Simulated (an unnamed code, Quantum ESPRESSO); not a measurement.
# ZrS2 (P-3m1): Raman and infrared activity, part 2 of 3

Wanted: vibrational spectra of ZrS2 (P-3m1) from linear and non-linear response.

Quantum ESPRESSO 8.0 development, patched; DFT LDA, scalar-relativistic, plane waves, PseudoDojo norm-conserving pseudopotentials.

So far. Step 2 (A first look): A gap of 0.95 eV opens on this mesh, so the crystal is taken as an insulator; the start stands at -4.5 GPa. Step 4 (Self-consistent run for the response): The cell stands at 0.0013 GPa, close enough for phonons. The relaxed cell has a = 3.596, c = 5.652 Å (conventional setting).

## (5) Zone-centre response

At q = 0 one unit cell holds all displacements; symmetry groups them into irreducible representations that are solved one by one. The response to a field gives ε∞ and the Born charges, which polar modes need. Third-order response adds the Raman tensors.

Contents of ph.in:

```
phonons
&inputph
   prefix = 'x'
   outdir = './tmp'
   fildyn = 'g.dyn'
   tr2_ph = 1.0d-18
   epsil = .true.
   lraman = .true.
   elop = .true.
/
0.000000000000 0.000000000000 0.000000000000
```

Launch:

```bash
> OMP_NUM_THREADS=1 mpirun -n 8 ph.x -nk 8 -in ph.in > ph.out
```

The program printed:

```text
[banners, grids, parts of the stress and lines that vanish by symmetry left out]
[banner, memory and clock lines left out]
Program PHONON v.8.0dev

[...]
(   1q-points):
[...]
Exchange-correlation= PW
                           (   1   4   0   0   0   0   0)
[...]
kinetic-energy cut-off    =      70.0000  Ry
     charge density cut-off    =     280.0000  Ry
     convergence threshold     =      1.0E-18
[...]
Exchange-correlation= PW
                           (   1   4   0   0   0   0   0)
[...]
q = (   0.0000000   0.0000000   0.0000000 )
     13 Sym.Ops. (with q -> -q+G )
     G cutoff =  327.5054  (  33789 G-vectors)     FFT grid: ( 40, 40, 60)
     number of k points=    62
[...]
Mode symmetry, D_3d (-3m)  point group:
[...]
Dielectric constant
[...]
End of electric fields calculation
          Dielectric constant in cartesian axis
          (      14.015344720       0.000000000      -0.000000000 )
          (      -0.000000000      14.015344720      -0.000000000 )
          (      -0.000000000       0.000000000       7.503208717 )
          Effective charges (d Force / dE) in cartesian axis without acoustic sum rule applied (asr)
           atom    1  Zr    Mean Z*:        5.56689
      Ex  (        7.23364        0.00000        0.00000 )
      Ey  (        0.00000        7.23364       -0.00000 )
      Ez  (        0.00000        0.00000        2.23340 )
           atom    2  S     Mean Z*:       -2.81172
      Ex  (       -3.65890        0.00000        0.00000 )
      Ey  (        0.00000       -3.65890        0.00000 )
      Ez  (        0.00000        0.00000       -1.11737 )
           atom    3  S     Mean Z*:       -2.81172
      Ex  (       -3.65890        0.00000        0.00000 )
      Ey  (        0.00000       -3.65890        0.00000 )
      Ez  (        0.00000        0.00000       -1.11737 )
          Effective charges Sum: Mean:       -0.05655
[...]
Effective charges (d Force / dE) in cartesian axis with asr applied:
           atom    1  Zr    Mean Z*:        5.58574
[...]
atom    2  S     Mean Z*:       -2.79287
[...]
atom    3  S     Mean Z*:       -2.79287
[...]
Dielectric constant from finite-differences
          (      14.014142671       0.000000000       0.000000000 )
          (       0.000000000      14.014142671      -0.000000000 )
          (       0.000000000      -0.000000000       7.502988075 )
[...]
(       0.000000000       0.000000000       0.000000000 )
          (      -0.000000000      -0.000000000       0.000000000 )
          (       0.000000000       0.000000000       0.000000000 )
          (      -0.000000000       0.000000000      -0.000000000 )
          (      -0.000000000       0.000000000      -0.000000000 )
          (       0.000000000      -0.000000000       0.000000000 )
          (       0.000000000      -0.000000000      -0.000000000 )
          (       0.000000000       0.000000000       0.000000000 )
[...]
(       0.000000000      -0.872671188      -0.003771003 )
          (      -0.000000000      -0.003771003      -0.000000000 )
          (       3.106373586       0.000000000       0.000000000 )
          (       0.000000000       3.106373586      -0.000000000 )
          (       0.000000000      -0.000000000       4.721665855 )
[...]
Representation #   1 mode #   1
[...]
End of self-consistent calculation
     Convergence has been achieved
     Representation #   2 modes #   2   3
[...]
End of self-consistent calculation
     Convergence has been achieved
     Representation #   3 mode #   4
[...]
End of self-consistent calculation
     Convergence has been achieved
     Representation #   4 mode #   5
[...]
End of self-consistent calculation
     Convergence has been achieved
     Representation #   5 modes #   6   7
[...]
End of self-consistent calculation
     Convergence has been achieved
     Representation #   6 modes #   8   9
[...]
End of self-consistent calculation
     Convergence has been achieved
[...]
Dielectric constant in cartesian axis
          (      14.015344720       0.000000000      -0.000000000 )
          (      -0.000000000      14.015344720      -0.000000000 )
          (      -0.000000000       0.000000000       7.503208717 )
          Effective charges (d Force / dE) in cartesian axis without acoustic sum rule applied (asr)
           atom    1  Zr    Mean Z*:        5.56689
      Ex  (        7.23364        0.00000        0.00000 )
      Ey  (        0.00000        7.23364       -0.00000 )
      Ez  (        0.00000        0.00000        2.23340 )
           atom    2  S     Mean Z*:       -2.81172
      Ex  (       -3.65890        0.00000        0.00000 )
      Ey  (        0.00000       -3.65890        0.00000 )
      Ez  (        0.00000        0.00000       -1.11737 )
           atom    3  S     Mean Z*:       -2.81172
      Ex  (       -3.65890        0.00000        0.00000 )
      Ey  (        0.00000       -3.65890        0.00000 )
      Ez  (        0.00000        0.00000       -1.11737 )
          Effective charges Sum: Mean:       -0.05655
[...]
Effective charges (d Force / dE) in cartesian axis with asr applied:
           atom    1  Zr    Mean Z*:        5.58574
[...]
atom    2  S     Mean Z*:       -2.79287
[...]
atom    3  S     Mean Z*:       -2.79287
[...]
q = (    0.000000000   0.000000000   0.000000000 )
[...]
freq (    1) =       0.014823 [THz] =       0.494439 [cm-1]
     freq (    2) =       0.022906 [THz] =       0.764058 [cm-1]
     freq (    3) =       0.022906 [THz] =       0.764058 [cm-1]
     freq (    4) =       4.912341 [THz] =     163.858054 [cm-1]
     freq (    5) =       4.912341 [THz] =     163.858054 [cm-1]
     freq (    6) =       7.654908 [THz] =     255.340247 [cm-1]
     freq (    7) =       7.654908 [THz] =     255.340247 [cm-1]
     freq (    8) =       9.624083 [THz] =     321.024841 [cm-1]
     freq (    9) =       9.779780 [THz] =     326.218355 [cm-1]
[...]
Mode symmetry, D_3d (-3m)  point group:
     freq (   1-   1) =          0.5  [cm-1]   --> A_2u L_2'       I
     freq (   2-   3) =          0.8  [cm-1]   --> E_u  L_3'       I
     freq (   4-   5) =        163.9  [cm-1]   --> E_u  L_3'       I
     freq (   6-   7) =        255.3  [cm-1]   --> E_g  L_3        R
     freq (   8-   8) =        321.0  [cm-1]   --> A_1g L_1        R
     freq (   9-   9) =        326.2  [cm-1]   --> A_2u L_2'       I
```

This step gave:

```yaml
miss_of_the_charge_sum_rule: 0.08416 e
largest_acoustic_frequency_at_the_zone_centre_before_the_sum_rule: 0.76 cm⁻¹
highest_optical_zone_centre_mode_no_lo_to_term: 326.2 cm⁻¹
lowest_optical_zone_centre_mode: 163.9 cm⁻¹
mean_high_frequency_dielectric_constant: 11.84
largest_born_charge_in_size_third_of_the_trace: 5.567 e
```

Born charge (rows field, columns displacement), before the sum rule (e), principal values of the symmetric part by kind of site:

```csv
atom,atoms with these values,low,middle,high,mean
Zr1,1,2.23,7.23,7.23,5.57
S2,2,-3.66,-3.66,-1.12,-2.81
```

In full for S2:

```
-3.66  0.00  0.00
 0.00 -3.66  0.00
 0.00  0.00 -1.12
```

High-frequency dielectric tensor:

```
14.02  0.00  0.00
 0.00 14.02  0.00
 0.00  0.00  7.50
```

The acoustic modes at Γ come out as far as 0.8 cm⁻¹ from zero, where they should vanish, a small numerical error; the Born charges miss their sum rule by 0.084 e, too much: mesh or cutoff is short for the field response.

## (6) Modes with the sum rule

A rigid shift of the crystal must cost nothing, but grids and finite bases break this; the acoustic sum rule is imposed before the matrix is diagonalised again. With Born charges the intensities follow, and the static dielectric tensor.

Contents of dynmat.in:

```
&input
   fildyn = 'g.dyn'
   asr = 'crystal'
   fileig = 'dynmat.eig'
   lperm = .true.
/
```

Launch:

```bash
> dynmat.x -in dynmat.in > dynmat.out
```

The program printed:

```text
[banner, memory and clock lines left out]
Program DYNMAT v.8.0dev

     Reading Dynamical Matrix from file g.dyn
     ...Force constants read
     ...epsilon and Z* read
     ...Raman cross sections read
     Acoustic Sum Rule: || Z*(ASR) - Z*(orig)|| =    6.871321E-02
     Acoustic Sum Rule: ||dyn(ASR) - dyn(orig)||=    7.795165E-06
     A direction for q was not specified:TO-LO splitting will be absent

     Polarizability (A^3 units)
     multiply by 0.216690 for Clausius-Mossotti correction (not under assume_isolated = 'mt')
        65.556251   -0.000000   -0.000000
         0.000000   65.556251    0.000000
        -0.000000   -0.000000   32.755643

     IR activities are in (D/A)^2/amu units
     Raman activities are in A^4/amu units
     multiply Raman by 0.002205 for Clausius-Mossotti correction (not under assume_isolated = 'mt')

# mode   [cm-1]    [THz]      IR          Raman   depol.fact
    1     -0.00   -0.0000    0.0000         0.0000    0.0366
    2     -0.00   -0.0000    0.0000         0.0000    0.7321
    3      0.00    0.0000    0.0000         0.0000    0.6476
    4    163.86    4.9124   32.3099         0.0000    0.7051
    5    163.86    4.9124   32.3099         0.0000    0.6668
    6    255.34    7.6549    0.0000        90.3878    0.7500
    7    255.34    7.6549    0.0000        90.3878    0.7500
    8    321.02    9.6241    0.0000      3481.8650    0.0129
    9    326.22    9.7798    3.0575         0.0000    0.0129

Electronic dielectric permittivity tensor (relative, adimensional)
        14.015345   -0.000000   -0.000000
         0.000000   14.015345    0.000000
        -0.000000   -0.000000    7.503209

 ... with zone-center polar mode contributions
        54.563766    0.000000   -0.000000
         0.000000   54.563766    0.000000
        -0.000000    0.000000    8.471338
```

This step gave:

| Property | Result |
| --- | --- |
| mean static dielectric constant | 39.20 |

Unit eigenvectors of the mass-weighted matrix after the sum rule; no LO-TO term. The modes at Γ (shares of kinetic energy by element, %):

```csv
mode,frequency (cm⁻¹),symmetry,Zr %,S %
1,0.0,acoustic,59,41
2,0.0,acoustic,59,41
3,0.0,acoustic,59,41
4,163.9,Eu,41,59
5,163.9,Eu,41,59
6,255.3,Eg,0,100
7,255.3,Eg,0,100
8,321.0,A1g,0,100
9,326.2,A2u,41,59
```

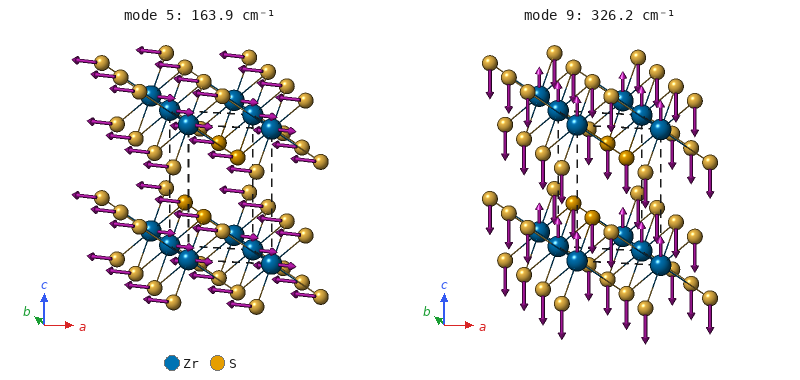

Displacement patterns of modes 5 and 9 at Γ; arrows are exaggerated. 1×2×1 cells are drawn. Some periodic images of atoms are drawn too.

Degenerate modes summed, no LO-TO term. Infrared lines, with heights relative to the strongest:

```csv
position (cm⁻¹),lines merged,label,"IR intensity, relative"
164,2,Eu,100
255,2,Eg,0.0
321,1,A1g,0.0
326,1,A2u,4.7
```

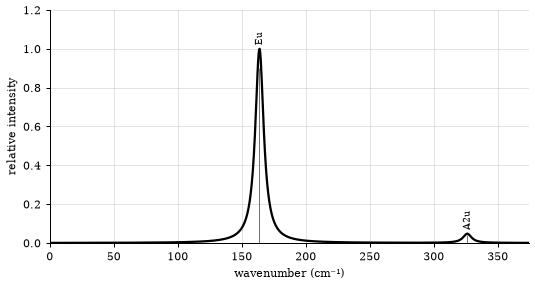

The infrared spectrum, broadened with Lorentzians of width 8 cm⁻¹; bars mark the lines.

Degenerate modes summed. Raman lines, with heights relative to the strongest:

```csv
position (cm⁻¹),lines merged,label,"Raman activity, relative"
164,2,Eu,0.0
255,2,Eg,5.2
321,1,A1g,100
326,1,A2u,0.0
```

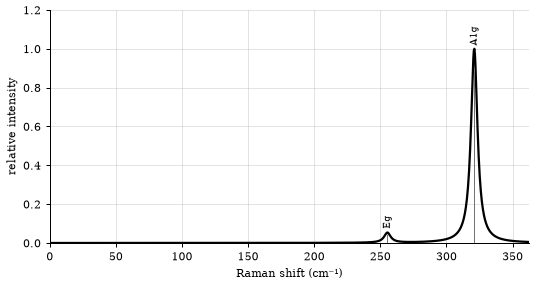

The Raman spectrum, broadened with Lorentzians of width 6 cm⁻¹; bars mark the lines.

Static dielectric tensor (ions relaxed, fixed cell):

```
54.56  0.00  0.00
 0.00 54.56  0.00
 0.00  0.00  8.47
```

The rule moves no optical mode by more than 0.1 cm⁻¹.

## (7) Sum rules set otherwise (asr no)

Without the rule the raw error of the acoustic modes shows.

Contents of dynmat.in:

```
&input
   fildyn = 'g.dyn'
   asr = 'no'
   fileig = 'dynmat.eig'
   lperm = .true.
/
```

Launch:

```bash
> dynmat.x -in dynmat.in > dynmat.out
```

The program printed:

```text
[banner, memory and clock lines left out]
Program DYNMAT v.8.0dev

     Reading Dynamical Matrix from file g.dyn
     ...Force constants read
     ...epsilon and Z* read
     ...Raman cross sections read
     A direction for q was not specified:TO-LO splitting will be absent

     Polarizability (A^3 units)
     multiply by 0.216690 for Clausius-Mossotti correction (not under assume_isolated = 'mt')
        65.556251   -0.000000   -0.000000
         0.000000   65.556251    0.000000
        -0.000000   -0.000000   32.755643

     IR activities are in (D/A)^2/amu units
     Raman activities are in A^4/amu units
     multiply Raman by 0.002205 for Clausius-Mossotti correction (not under assume_isolated = 'mt')

# mode   [cm-1]    [THz]      IR          Raman   depol.fact
    1      0.49    0.0148    0.0000         0.0000    0.0084
    2      0.76    0.0229    0.0011         0.0000    0.7431
    3      0.76    0.0229    0.0011         0.0000    0.3964
    4    163.86    4.9123   32.5003         0.0000    0.5783
    5    163.86    4.9123   32.5003         0.0000    0.7059
    6    255.34    7.6549    0.0000        90.3878    0.7500
    7    255.34    7.6549    0.0000        90.3878    0.7500
    8    321.02    9.6241    0.0000      3481.8650    0.0129
    9    326.22    9.7798    3.0584         0.0000    0.0121

Electronic dielectric permittivity tensor (relative, adimensional)
        14.015345   -0.000000   -0.000000
         0.000000   14.015345    0.000000
        -0.000000   -0.000000    7.503209

 ... with zone-center polar mode contributions
        54.803790   -0.000000   -0.000000
        -0.000000   54.803790    0.000000
        -0.000000    0.000000    8.471636

)
 **************************************************************************
```

Numbers from this step:

* mean static dielectric constant: 39.36

Zone-centre frequencies as printed; negative means imaginary. Modes:

```csv
mode,frequency (cm⁻¹)
1,0.49
2,0.76
3,0.76
4,163.9
5,163.9
6,255.3
7,255.3
8,321
9,326.2
```

Against the first rule no mode moves by more than 0.8 cm⁻¹.

## (8) Sum rules set otherwise: a sum rule for molecules or wires on a crystal

This rule also removes rotations, which suits wires and not a crystal; it is tried to see the harm.

Contents of dynmat.in:

```
&input
   fildyn = 'g.dyn'
   asr = 'one-dim'
   fileig = 'dynmat.eig'
   lperm = .true.
/
```

Launch:

```bash
> dynmat.x -in dynmat.in > dynmat.out
```

The program printed:

```text
[banner, memory and clock lines left out]
Program DYNMAT v.8.0dev

     Reading Dynamical Matrix from file g.dyn
     ...Force constants read
     ...epsilon and Z* read
     ...Raman cross sections read
asr rotation axis in 1D system=    3
     For the rotational sum rules    1 atoms are taken in another cell, next to their neighbours
     Acoustic Sum Rule: || Z*(ASR) - Z*(orig)|| =    6.871321E-02
     Acoustic Sum Rule: ||dyn(ASR) - dyn(orig)||=    1.399047E-01
     Message from routine dynmat:
     WARNING: the charges keep any dipole. Ignore the strengths of the modes set to zero; with q typed a rigid rotation may get a frequency
     A direction for q was not specified:TO-LO splitting will be absent

     Polarizability (A^3 units)
     multiply by 0.216690 for Clausius-Mossotti correction (not under assume_isolated = 'mt')
        65.556251   -0.000000   -0.000000
         0.000000   65.556251    0.000000
        -0.000000   -0.000000   32.755643

     IR activities are in (D/A)^2/amu units
     Raman activities are in A^4/amu units
     multiply Raman by 0.002205 for Clausius-Mossotti correction (not under assume_isolated = 'mt')

# mode   [cm-1]    [THz]      IR          Raman   depol.fact
    1     -0.00   -0.0000    1.7486         2.7767    0.7500
    2     -0.00   -0.0000    2.1163         3.3606    0.7500
    3      0.00    0.0000   12.0439        19.1251    0.7500
    4      0.00    0.0000    4.7019         7.4665    0.7500
    5    163.86    4.9124   32.3099         0.0000    0.2788
    6    209.98    6.2949   11.6992        57.6589    0.7500
    7    255.34    7.6549    0.0000        90.3878    0.7500
    8    321.02    9.6241    0.0000      3481.8650    0.0129
    9    326.22    9.7798    3.0575         0.0000    0.0132

Electronic dielectric permittivity tensor (relative, adimensional)
        14.015345   -0.000000   -0.000000
         0.000000   14.015345    0.000000
        -0.000000   -0.000000    7.503209

 ... with zone-center polar mode contributions
        30.858451  -13.686270    0.000000
       -13.686270   46.661994   -0.000000
         0.000000   -0.000000    8.471338
```

The program raised no error, yet the settings are not those of a careful run.

The fault: a sum rule for molecules or wires on a crystal; 1 optical mode is projected out to zero frequency, as if it were a rotation, and the static dielectric tensor is spoilt.

For a crystal the rule has to be 'simple' or 'crystal'.

Zone-centre frequencies as printed; negative means imaginary. Modes:

```csv
mode,frequency (cm⁻¹)
1,0
2,0
3,0
4,0
5,163.9
6,210
7,255.3
8,321
9,326.2
```

## (9) The LO-TO splitting (1 0 0)

A longitudinal polar mode sets up a macroscopic field that stiffens it; the term hangs on the direction from which q goes to zero.

Contents of dynmat.in:

```
&input
   fildyn = 'g.dyn'
   asr = 'crystal'
   fileig = 'dynmat.eig'
   q(1) = 1.0
   q(2) = 0.0
   q(3) = 0.0
/
```

Launch:

```bash
> dynmat.x -in dynmat.in > dynmat.out
```

The program printed:

```text
[banner, memory and clock lines left out]
Program DYNMAT v.8.0dev

     Reading Dynamical Matrix from file g.dyn
     ...Force constants read
     ...epsilon and Z* read
     ...Raman cross sections read
     Acoustic Sum Rule: || Z*(ASR) - Z*(orig)|| =    6.871321E-02
     Acoustic Sum Rule: ||dyn(ASR) - dyn(orig)||=    7.795165E-06

     Polarizability (A^3 units)
     multiply by 0.216690 for Clausius-Mossotti correction (not under assume_isolated = 'mt')
        65.556251   -0.000000   -0.000000
         0.000000   65.556251    0.000000
        -0.000000   -0.000000   32.755643

     IR activities are in (D/A)^2/amu units
     Raman activities are in A^4/amu units
     multiply Raman by 0.002205 for Clausius-Mossotti correction (not under assume_isolated = 'mt')

# mode   [cm-1]    [THz]      IR          Raman   depol.fact
    1     -0.00   -0.0000    0.0000         0.0000    0.3016
    2      0.00    0.0000    0.0000         0.0000    0.0123
    3      0.00    0.0000    0.0000         0.0000    0.0598
    4    163.86    4.9124   32.3099         0.0000    0.4187
    5    255.34    7.6549    0.0000        90.3878    0.7500
    6    255.34    7.6549    0.0000        90.3878    0.7500
    7    321.02    9.6241    0.0000      3481.8650    0.0129
    8    323.31    9.6927   32.3099         0.0000    0.6975
    9    326.22    9.7798    3.0575         0.0000    0.0146

[end of the log left out, with the tail of the file of modes that dynmat.x writes under the same name]
```

Numbers from this step:

| Item | Value |
| --- | --- |
| highest mode moved by the LO-TO term | 323.3 cm⁻¹ |

Zone-centre frequencies as printed; negative means imaginary. Modes:

```csv
mode,frequency (cm⁻¹)
1,0
2,0
3,0
4,163.9
5,255.3
6,255.3
7,321
8,323.3
9,326.2
```

The field moves one mode, from 164 to 323 cm⁻¹; the others stay.

## (10) Modes along a direction of q (0 0 1)

Contents of dynmat.in:

```
&input
   fildyn = 'g.dyn'
   asr = 'crystal'
   fileig = 'dynmat.eig'
   q(1) = 0.0
   q(2) = 0.0
   q(3) = 1.0
/
```

Launch:

```bash
> dynmat.x -in dynmat.in > dynmat.out
```

The program printed:

```text
[banner, memory and clock lines left out]
Program DYNMAT v.8.0dev

     Reading Dynamical Matrix from file g.dyn
     ...Force constants read
     ...epsilon and Z* read
     ...Raman cross sections read
     Acoustic Sum Rule: || Z*(ASR) - Z*(orig)|| =    6.871321E-02
     Acoustic Sum Rule: ||dyn(ASR) - dyn(orig)||=    7.795165E-06

     Polarizability (A^3 units)
     multiply by 0.216690 for Clausius-Mossotti correction (not under assume_isolated = 'mt')
        65.556251   -0.000000   -0.000000
         0.000000   65.556251    0.000000
        -0.000000   -0.000000   32.755643

     IR activities are in (D/A)^2/amu units
     Raman activities are in A^4/amu units
     multiply Raman by 0.002205 for Clausius-Mossotti correction (not under assume_isolated = 'mt')

# mode   [cm-1]    [THz]      IR          Raman   depol.fact
    1     -0.00   -0.0000    0.0000         0.0000    0.7224
    2      0.00    0.0000    0.0000         0.0000    0.7500
    3      0.00    0.0000    0.0000         0.0000    0.6161
    4    163.86    4.9124   32.3099         0.0000    0.5383
    5    163.86    4.9124   32.3099         0.0000    0.2838
    6    255.34    7.6549    0.0000        90.3878    0.7500
    7    255.34    7.6549    0.0000        90.3878    0.7500
    8    321.02    9.6241    0.0000      3481.8650    0.0129
    9    346.63   10.3916    3.0575         0.0000    0.0166

[end of the log left out, with the tail of the file of modes that dynmat.x writes under the same name]
```

This step gave:

| Item | Value |
| --- | --- |
| highest mode moved by the LO-TO term | 346.6 cm⁻¹ |

Zone-centre frequencies as printed; negative means imaginary. Modes:

```csv
mode,frequency (cm⁻¹)
1,0
2,0
3,0
4,163.9
5,163.9
6,255.3
7,255.3
8,321
9,346.6
```

The field moves one mode, from 326 to 347 cm⁻¹; the others stay.

[end of part 2 of 3]

[Host names and launcher messages were left out of these logs when they were recorded.]

[Logs are printed without paths, hosts, clocks, repeated set-up lines and the standing remarks that a program may print on its own settings, such as how far it seeks lower states.]

[Hosts, paths, dates, database ids (printed as entryN), source tags and the programs' standing remarks are cut or masked in the printed files.]
